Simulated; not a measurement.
# MgF2 (P4_2/mnm):Co_Mg, thermodynamic levels from a 72-atom cell

Wanted: the transition levels of a substitutional impurity in MgF2 (P4_2/mnm), from a cell of 72 host atoms with 1 Mg taken out and 1 Co put in.

Main program and level: unnamed code; place-levels on PBEsol runs: charge-transition levels and formation energies with image-charge correction and potential alignment at the atomic sites; PAW set soft_1.

### Step 1. The structure

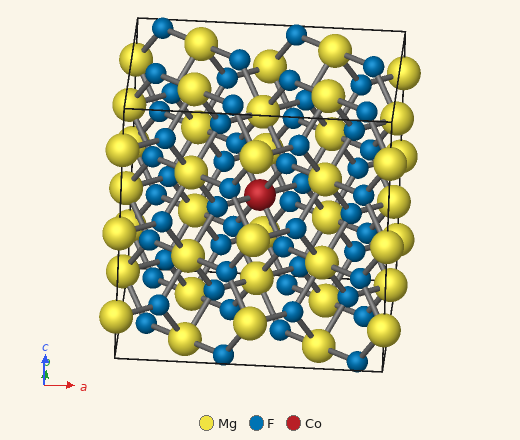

The starting structure, seen slightly off an axis (magnesium yellow, fluorine blue, cobalt red). Some periodic images of atoms are drawn too.

The cell holds 72 atoms: 23 Mg, 48 F and 1 Co. Cell: a = 9.279 Å, b = 9.279 Å, c = 9.191 Å, α = 90.0°, β = 90.0°, γ = 90.0°. It derives from MgF2 (space group P4_2/mnm). Nearest the centre at fractional (0.500, 0.500, 0.667): Co68 at 0.00 Å, F15 at 1.99 Å, F71 at 1.99 Å, F28 at 2.00 Å, F54 at 2.00 Å, F34 at 2.00 Å, F48 at 2.00 Å, Mg62 at 3.06 Å.

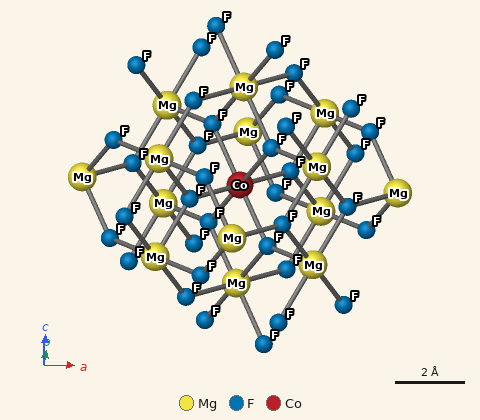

The atoms within 5 Å of the centre.

Screening for the image-charge correction: ε∞ = (2.03, 2.03, 2.06), ε0 = (5.73, 5.73, 4.84), from a response run on this crystal (DFPT, PBEsol) at that run's own cell.

The cell's shortest repeat is 9.2 Å.

### Step 2. The runs of each charge state

A transition level is the Fermi level at which two charge states cost the same, so each charge needs its own total energy, at its own relaxed structure.

Random displacements of about 0.05 Å break the site symmetry at the start, so that the relaxation can reach a distorted minimum if there is one. Forces are taken at one point at (¼, ¼, ¼). The cell holds 1 electron more than the neutral one, with a uniform background that keeps it neutral on the whole.

The sampling was tested on the host first: at the k-points planned (1x1x1 shifted 0.25 0.25 0.25) its energy lies 0.000 eV an atom from the dense-mesh value, under the bound of 0.02 eV set for this test; that bounds the host's error, not the defect's.

One state's input; the others differ in charge, spin, start and seed, and in occupations where the table says so.

Input file qm1.relax_smeared/input.yaml:

```yaml
crystal:
  lattice:
    - [9.27873723, 0.0, 0.0]
    - [0.0, 9.27873723, 0.0]
    - [0.0, 0.0, 9.19092355]
  atoms:
    - { symbol: Mg, position: [0.25, 0.25, 0.16666667] }
    - { symbol: Mg, position: [0.0, 0.0, 0.0] }
[... 4 atom lines left out ...]
    - { symbol: Mg, position: [0.25, 0.25, 0.5] }
[... 5 atom lines left out ...]
    - { symbol: Mg, position: [0.25, 0.25, 0.83333333] }
[... 1 atom line left out ...]
    - { symbol: F, position: [0.34826869, 0.34826869, 0.66666667] }
[... 9 atom lines left out ...]
    - { symbol: Mg, position: [0.25, 0.75, 0.5] }
[... 2 atom lines left out ...]
    - { symbol: F, position: [0.40173131, 0.59826869, 0.5] }
[... 4 atom lines left out ...]
    - { symbol: F, position: [0.34826869, 0.84826869, 0.66666667] }
    - { symbol: F, position: [0.40173131, 0.59826869, 0.83333333] }
    - { symbol: F, position: [0.15173131, 0.65173131, 0.66666667] }
[... 7 atom lines left out ...]
    - { symbol: Mg, position: [0.75, 0.25, 0.5] }
[... 4 atom lines left out ...]
    - { symbol: F, position: [0.59826869, 0.40173131, 0.5] }
    - { symbol: Mg, position: [0.75, 0.25, 0.83333333] }
[... 1 atom line left out ...]
    - { symbol: F, position: [0.84826869, 0.34826869, 0.66666667] }
[... 1 atom line left out ...]
    - { symbol: F, position: [0.65173131, 0.15173131, 0.66666667] }
    - { symbol: F, position: [0.59826869, 0.40173131, 0.83333333] }
[... 1 atom line left out ...]
    - { symbol: Mg, position: [0.5, 0.5, 0.0] }
[... 4 atom lines left out ...]
    - { symbol: Mg, position: [0.75, 0.75, 0.5] }
    - { symbol: Mg, position: [0.5, 0.5, 0.33333333] }
[... 4 atom lines left out ...]
    - { symbol: Mg, position: [0.75, 0.75, 0.83333333] }
    - { symbol: Co, position: [0.5, 0.5, 0.66666667] }
[... 2 atom lines left out ...]
    - { symbol: F, position: [0.65173131, 0.65173131, 0.66666667] }
    - { symbol: F, position: [0.59826869, 0.90173131, 0.83333333] }
  host:
    repeats: [2, 2, 3]
    atoms:
      - { symbol: Mg, position: [0.5, 0.5, 0.5] }
      - { symbol: Mg, position: [0.0, 0.0, 0.0] }
      - { symbol: F, position: [0.69653738, 0.69653738, 0.0] }
      - { symbol: F, position: [0.80346262, 0.19653738, 0.5] }
      - { symbol: F, position: [0.30346262, 0.30346262, 0.0] }
      - { symbol: F, position: [0.19653738, 0.80346262, 0.5] }
total_charge: -1
basis:
  ecutwfc: 420
  xc_grid: 2
hamiltonian:
  xc: pbesol
  pseudopotentials: { kind: paw, paw: { folder: soft_1 }, xc_functional: pbe }
kpoints:
  mp_grid: { grid: [1, 1, 1], shift: [0.25, 0.25, 0.25] }
scf:
  occupations: { method: fermi_dirac, width: 0.01 }
  max_iter: 100
output:
  forces: true
  charged_corrections:
    epsilon: [2.03, 2.03, 2.06]
    static_epsilon: [5.73, 5.73, 4.84]
    defect_position: [0.5, 0.5, 0.666667]
relax:
  f_tol: 0.02
  max_steps: 80
  random_displacement: { amplitude: 0.05, seed: 8829 }
checkpoint:
  write: "../qm1.relax_smeared.run"
  compress: false
  write_wavefunctions: true
  write_every: 100000
```

Started as:

```
$ dft run input.yaml --threads 4 --pin off --max-ram 15073MiB --backend cpu --events-out ev --progress --plain --runs-dir out
```

Defect states can disperse in a cell of this size, so the energy is taken again at a 2×2×2 shifted mesh, on the relaxed structure.

The run of this state that the levels use, under PBEsol:

Input file qm1.point/input.yaml:

```yaml
crystal:
  checkpoint: "../qm1.relax_smeared.run"
  host: checkpoint
total_charge: -1
basis:
  ecutwfc: 420
  xc_grid: 2
hamiltonian:
  xc: pbesol
  pseudopotentials: { kind: paw, paw: { folder: soft_1 }, xc_functional: pbe }
kpoints:
  mp_grid: { grid: [2, 2, 2], shift: [0.5, 0.5, 0.5] }
scf:
  occupations: { method: fermi_dirac, width: 0.01 }
  max_iter: 100
output:
  forces: true
  eigenvalues: true
  charged_corrections:
    epsilon: [2.03, 2.03, 2.06]
    static_epsilon: [5.73, 5.73, 4.84]
    defect_position: [0.5, 0.5, 0.666667]
  eigenstates: { localisation: true }
  populations: true
  band_densities: [{ bands: [v1, v1] }, { bands: [c1, c1] }]
  write_density: true
  write_potential: true
  volumetric_format: npy
checkpoint:
  read: "../qm1.relax_smeared.run"
  write: "../qm1.point.run"
  compress: false
  write_wavefunctions: false
  write_every: 100000
```

Relaxations under PBEsol at one point at (¼, ¼, ¼); times on 4 threads of Intel Xeon 6975P-C (Granite Rapids), shared host:

```tsv
charge	moment (μB)	occupations	outcome	steps	largest displacement against the far atoms (Å)	time
−1	0	fixed	not converged	-	-	57 s
−1	0	fermi-dirac	converged	5	0.20	82 s
−1	2	fixed	not converged	-	-	2 min
−1	2	fermi-dirac	converged	5	0.18	2.5 min
0	1	fixed	converged	9	0.08	5.1 min
0	3	fixed	converged	5	0.04	83 s
+1	0	fixed	converged	5	0.15	54 s
+1	4	fixed	converged	5	0.10	1.7 min
+1	2	fixed	converged	7	0.16	3.2 min
```

Single points under PBEsol at a 2×2×2 shifted mesh; times on 4 threads of Intel Xeon 6975P-C (Granite Rapids), shared host:

```tsv
charge	moment (μB)	occupations	outcome	time
−1	0	fermi-dirac	converged	72 s
−1	2	fermi-dirac	converged	1.8 min
0	1	fermi-dirac	converged	1.8 min
0	3	fermi-dirac	converged	95 s
+1	0	fermi-dirac	converged	45 s
+1	4	fermi-dirac	converged	1.7 min
+1	2	fermi-dirac	converged	92 s
```

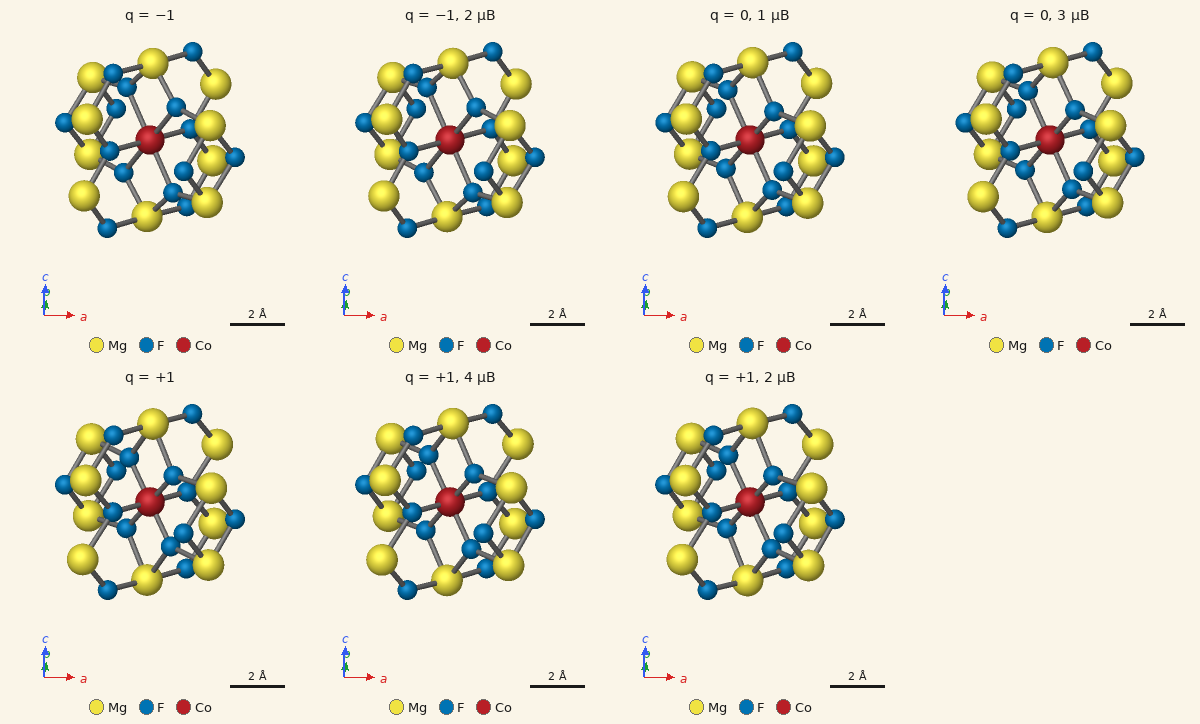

The structures near the centre after relaxation with PBEsol, by charge.

Distances (Å) from Co68 to the nearest atoms after relaxation with PBEsol:

```tsv
charge	moment (μB)	1.	2.	3.	4.	5.	6.
−1	0	F 2.04	F 2.04	F 2.19	F 2.19	F 2.19	F 2.20
−1	2	F 2.09	F 2.09	F 2.18	F 2.18	F 2.18	F 2.18
0	1	F 1.96	F 1.96	F 1.97	F 1.97	F 2.08	F 2.08
0	3	F 2.00	F 2.00	F 2.04	F 2.04	F 2.04	F 2.04
+1	0	F 1.86	F 1.86	F 1.86	F 1.86	F 1.86	F 1.86
+1	4	F 1.89	F 1.89	F 1.95	F 1.95	F 1.95	F 1.95
+1	2	F 1.84	F 1.84	F 1.90	F 1.90	F 1.95	F 1.95
```

### Step 3. Placing the levels, PBEsol

A charged cell interacts with its images and the background, and its potential has another zero than the host's. place-levels removes the first by a point-charge model, screened by the static dielectric constant since the ions have relaxed around the charge, and the second by comparing potentials at atoms far from the defect.

The host is a run of the defect-free crystal in the same cutoffs, grids and k-points, so that basis and sampling errors cancel in part in the differences. Its band edges come from a run of the primitive cell that searches the zone for them. The host is run in a cell of 18 atoms on a matching mesh. Chemical potentials are energies per atom of Mg (hcp) and Co (hcp), run with the same functional and cutoff.

Input file levels.point.yaml:

```yaml
host:
  run: host.point.run
  levels_from: { run: edges.point.run }
states: [qm1.point.run, qm1_M2.point.run, q0_M1.point.run, q0_M3.point.run, qp1.point.run, qp1_M4.point.run, qp1_M2.point.run]
geometry_from:
  qm1.point.run: qm1.relax_smeared.run
  qm1_M2.point.run: qm1_M2.relax_smeared.run
  q0_M1.point.run: q0_M1.relax.run
  q0_M3.point.run: q0_M3.relax.run
  qp1.point.run: qp1.relax.run
  qp1_M4.point.run: qp1_M4.relax.run
  qp1_M2.point.run: qp1_M2.relax.run
  host.point.run: host.relax.run
chemical_potentials:
  Mg:
    energy: -1912.054729
    dataset: "<sha256 of the dataset>"
  Co:
    energy: -5092.998312
    dataset: <sha256 of the dataset>
epsilon: [2.03, 2.03, 2.06]
static_epsilon: [5.73, 5.73, 4.84]
vertical:
  - { from: qm1.point.run, to: qm1.point_neutral.run }
  - { from: qm1_M2.point.run, to: qm1_M2.point_neutral.run }
  - { from: qp1.point.run, to: qp1.point_neutral.run }
  - { from: qp1_M4.point.run, to: qp1_M4.point_neutral.run }
  - { from: qp1_M2.point.run, to: qp1_M2.point_neutral.run }
```

Started as:

```
$ dft place-levels levels.point.yaml -- --threads 4 --pin off --max-ram 15073MiB
```

Numbers of over 12 decimals in the logs are rounded to 6 here.

The log of the run:

```text
[... repeated set-up lines and file paths are left out, and long positions are rounded to six places ...]
(+1/0) 2.060 eV above the valence edge, 4.827 eV under the conduction edge
(0/-1) 6.178 eV above the valence edge, 0.709 eV under the conduction edge
formation energy of charge +1: +3.752 eV with the Fermi level at the valence edge
formation energy of charge 0: +5.812 eV with the Fermi level at the valence edge
formation energy of charge -1: +11.990 eV with the Fermi level at the valence edge
vertical -1 to 0: no energy, since no alignment is typed
  the change from vertical[0].from (qm1.point.run) to vertical[0].to (qm1.point_neutral.run): by its potential at epsilon [2.03, 2.03, 2.06] it stands at 0.500 0.500 0.667, with an rms radius of about 1.6 Å (0.9 0.9 1.0 Å across the planes of the cell's [...]
vertical -1 to 0: no energy, since no alignment is typed
  the change from vertical[1].from (qm1_M2.point.run) to vertical[1].to (qm1_M2.point_neutral.run): by its potential at epsilon [2.03, 2.03, 2.06] it stands at 0.500 0.500 0.666, with an rms radius of about 1.5 Å (0.9 0.9 0.8 Å across the planes of the cell's [...]
vertical +1 to 0: no energy, since no alignment is typed
  the change from vertical[2].from (qp1.point.run) to vertical[2].to (qp1.point_neutral.run): by its potential at epsilon [2.03, 2.03, 2.06] it stands at 0.500 0.501 0.667, with an rms radius of about 1.8 Å (1.0 1.0 1.1 Å across the planes of the cell's [...]
vertical +1 to 0: no energy, since no alignment is typed
  the change from vertical[3].from (qp1_M4.point.run) to vertical[3].to (qp1_M4.point_neutral.run): by its potential at epsilon [2.03, 2.03, 2.06] it stands at 0.500 0.500 0.667, with an rms radius of about 1.5 Å (0.8 0.8 0.9 Å across the planes of the cell's [...]
vertical +1 to 0: no energy, since no alignment is typed
  the change from vertical[4].from (qp1_M2.point.run) to vertical[4].to (qp1_M2.point_neutral.run): by its potential at epsilon [2.03, 2.03, 2.06] it stands at 0.500 0.500 0.666, with an rms radius of about 1.7 Å (0.9 0.9 1.0 Å across the planes of the cell's [...]
  edges by pbesol of host.levels_from (edges.point.run), its mesh sampled to repeats of 27.57 Å (the valence edge +0.099 eV and the conduction edge -0.585 eV from those of the host's own run), gap 6.887 eV; the host is sampled to repeats of 26.12 Å
  the defect's cells are sampled to repeats of 26.12 Å, like sampling
  charge +1: -87610.1683 eV with its correction of +0.447 eV, at epsilon [5.73, 5.73, 4.84], aligned at sites: +0.0405 eV, mean over 37 atomic sites at or beyond 4.60 Å from the defect at [0.5000, 0.5000, 0.6667], with +0.000000 for the charge's moments and [...]
  charge 0: +0.000 eV for its dipole among its images, +0.000 omitted
  charge -1: -87597.5203 eV with its correction of +0.340 eV, at epsilon [5.73, 5.73, 4.84], aligned at sites: +0.0671 eV, mean over 37 atomic sites at or beyond 4.60 Å from the defect at [0.5000, 0.5000, 0.6667], with -0.021685 for the charge's moments and [...]
  charge +1: states[5] (qp1_M4.point.run) stands 0.194 eV higher, with a moment of 4.00 μB against 0.00
  charge +1: states[6] (qp1_M2.point.run) stands 0.418 eV higher, with a moment of 2.00 μB against 0.00
  charge 0: states[2] (q0_M1.point.run) stands 0.705 eV higher, with a moment of 1.00 μB against 3.00
  charge -1: states[0] (qm1.point.run) stands 1.380 eV higher, with a moment of 0.00 μB against 2.00
  states[0] (qm1.point.run): levels filled in part (TS 0.027 eV): its energy is of no whole electron's
  of states[4] (qp1.point.run): its alignment with the host at atomic sites is doubtful: the mean over the far sites moves by +0.0531 eV from their farther parts to their nearer, more than 0.05 eV. [...]
  of states[3] (q0_M3.point.run): stability_check_not_made
  of states[1] (qm1_M2.point.run): stability_check_not_made
  of states[5] (qp1_M4.point.run): its alignment with the host at atomic sites is doubtful: the mean over the far sites moves by +0.0639 eV from their farther parts to their nearer, more than 0.05 eV. [...]
  of states[6] (qp1_M2.point.run): its alignment with the host at atomic sites is doubtful: the mean over the far sites moves by +0.0530 eV from their farther parts to their nearer, more than 0.05 eV. [...]
  of states[2] (q0_M1.point.run): stability_check_not_made
  vertical[0].from (qm1.point.run): levels filled in part (TS 0.027 eV): its energy is of no whole electron's
  of vertical[0].to (qm1.point_neutral.run): its solution was reached by way of a converged one of higher free energy, in the state of a single point ahead of it or from where its search with frozen cores ended, in this run or in one that it set out from; [...]
  of vertical[1].from (qm1_M2.point.run): stability_check_not_made
  of vertical[1].to (qm1_M2.point_neutral.run): its solution was reached by way of a converged one of higher free energy, in the state of a single point ahead of it or from where its search with frozen cores ended, in this run or in one that it set out from; [...]
  vertical[2].to (qp1.point_neutral.run): levels filled in part (TS 0.014 eV): its energy is of no whole electron's
  of vertical[3].to (qp1_M4.point_neutral.run): stability_check_not_made
  of vertical[4].from (qp1_M2.point.run): stability_check_not_made
```

The job ended after 0.74 s (4 threads of Intel Xeon 6975P-C (Granite Rapids), shared host).

Levels between the charges placed, in eV above the valence top:

```tsv
	gap (eV)	(+1/0)	(0/−1)
PBEsol	6.89	2.06	6.18
```

Corrections by state:

```tsv
charge	moment (μB)	image terms and alignment (eV)	band filling (eV)	ε used	over the lowest of its charge, as the program ranks them, band filling apart (eV)
+1	0.0	0.447	-	principal values (4.84, 5.73, 5.73)	0.000
0	3.0	0.000	-	-	0.000
−1	2.0	0.340	-	principal values (4.84, 5.73, 5.73)	0.000
+1	4.0	0.485	-	principal values (4.84, 5.73, 5.73)	0.194
+1	2.0	0.461	-	principal values (4.84, 5.73, 5.73)	0.418
0	1.0	0.000	-	-	0.705
−1	0.0	0.334	-	principal values (4.84, 5.73, 5.73)	1.380
```

The charged structures listed were also run neutral, and place-levels reads from each pair, by the potential or the spins, how wide the charge is by which they differ; that can be the carrier of either run.

```tsv
charge	rms radius (Å)	spread where it is widest against the cell (Å)	wide from (Å)	reading
+1	1.8	1.11	1.59	narrow
−1	1.5	0.89	1.61	narrow
```

The neutral runs of these pairs need not share the spin of the lowest neutral state, and very wide values only mean spread over the cell.

From the program's caveats on the states, each cut to its opening words:

- charge +1: its alignment with the host at atomic sites is doubtful: the mean over the far sites moves by +0.0531 eV from their farther parts to their nearer, more than [...]
- charge 0 (3 μB), −1 (2 μB), +1 (2 μB), 0 (1 μB): flagged: stability check not made
- charge +1 (4 μB): its alignment with the host at atomic sites is doubtful: the mean over the far sites moves by +0.0639 eV from their farther parts to their nearer, more than [...]
- charge +1 (2 μB): its alignment with the host at atomic sites is doubtful: the mean over the far sites moves by +0.0530 eV from their farther parts to their nearer, more than [...]

The host's formation energy from the elements is -3.531 eV per atom; it sets how far the chemical potentials can move.

Limit set by the element alone; other compounds of these elements are not counted. Chemical potentials from the elements' reference states: F 0.00 eV, Mg -10.59 eV, Co 0.00 eV. Formation energy by charge state (F-rich; gap 6.89 eV):

```tsv
charge	at valence top (eV)	at conduction bottom (eV)	correction included (eV)
+1	-6.84	0.05	0.45
0	-4.78	-4.78	0.00
−1	1.40	-5.49	0.34
```

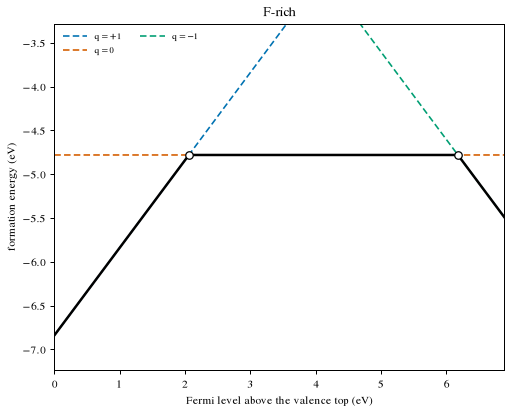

Formation energy against Fermi level; the thick line follows the lowest charge state and circles mark the transition levels.

Limit set by the element alone; other compounds of these elements are not counted. Chemical potentials from the elements' reference states: Mg 0.00 eV, F -5.30 eV, Co 0.00 eV. Formation energies (Mg-rich), with the Fermi level at the valence top and at the conduction bottom (gap 6.89 eV):

```tsv
charge	at valence top (eV)	at conduction bottom (eV)	correction included (eV)
+1	3.75	10.64	0.45
0	5.81	5.81	0.00
−1	11.99	5.10	0.34
```

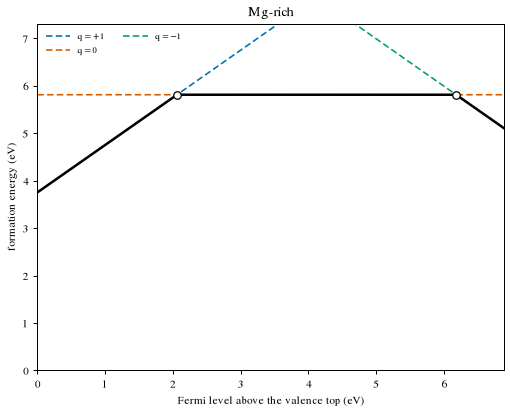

Formation energy against Fermi level; the thick line follows the lowest charge state and circles mark the transition levels.

Charge transition levels, in eV, zero at the valence-band top of the host:

```tsv
	conduction bottom	valence top
Co_Mg	6.89	0.00
```

```tsv
	level	energy (eV)
Co_Mg	(+1/0)	2.06
Co_Mg	(0/−1)	6.18
```

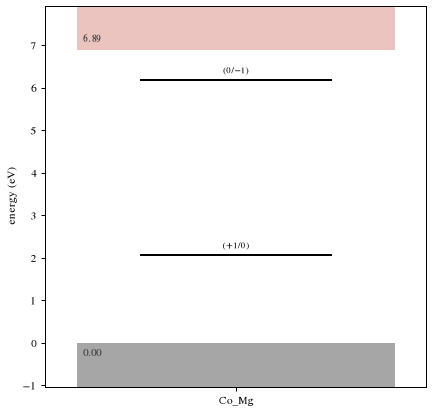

Charge transition levels. Shaded: valence and conduction bands.

### Step 4. Results

- gap of the host: 6.89 eV (PBEsol)
- level (plus 1/0): 2.06 eV above the valence top
- level (0/minus 1): 6.18 eV above the valence top
- lowest of the charges placed, just above the valence top (0.02 eV): +1
- lowest of the charges placed, just below the conduction bottom (0.02 eV): −1
- lowest formation energy at mid-gap of the charges run, F-rich: -4.78 eV
- lowest formation energy at mid-gap of the charges run, Mg-rich: 5.81 eV

Of the charges placed (−1, 0 and +1), the lowest changes at 2.06 eV (+1/0) and 6.18 eV (0/−1) above the valence top, in a gap of 6.89 eV. Charges above +1 and below −1 were not placed, so these runs say nothing of levels that involve them. States placed: +1 at 0 μB, 4 μB and 2 μB; 0 at 3 μB and 1 μB; −1 at 2 μB and 0 μB. Other spin states or structures, where not listed, weren't placed. Co is taken at its element; compounds, which aren't counted here, bound the chemical potentials and would shift these formation energies. The lowest formation energy (F-rich) is negative across the gap, so the defect would form by itself: these chemical potentials lie beyond what competing compounds allow, or the host is unstable against it. The program doubts the alignment of potentials for at least one state, a sign that the cell is small. What this leaves open: PBEsol makes the gap too small and tends to spread out bound carriers; where a gas molecule sets a chemical potential or the host's formation energy, its binding is uncorrected.

[Logs are printed without paths, hosts, clocks, repeated set-up lines and the standing remarks that a program may print on its own settings, such as how far it seeks lower states.]

[Hosts, paths, dates, database ids (printed as entryN), source tags and the programs' standing remarks are cut or masked in the printed files.]

[Where a table of states has a column of steps, it counts the stored structures, which are thinned; the runs took as many ionic steps or more.]

[A defect's name tells the site on which it was built; relaxed atoms can leave that site.]

[For some hosts the program warned that the k-mesh of the response run may be too coarse for force constants and the static dielectric constant; such warnings are not shown here.]
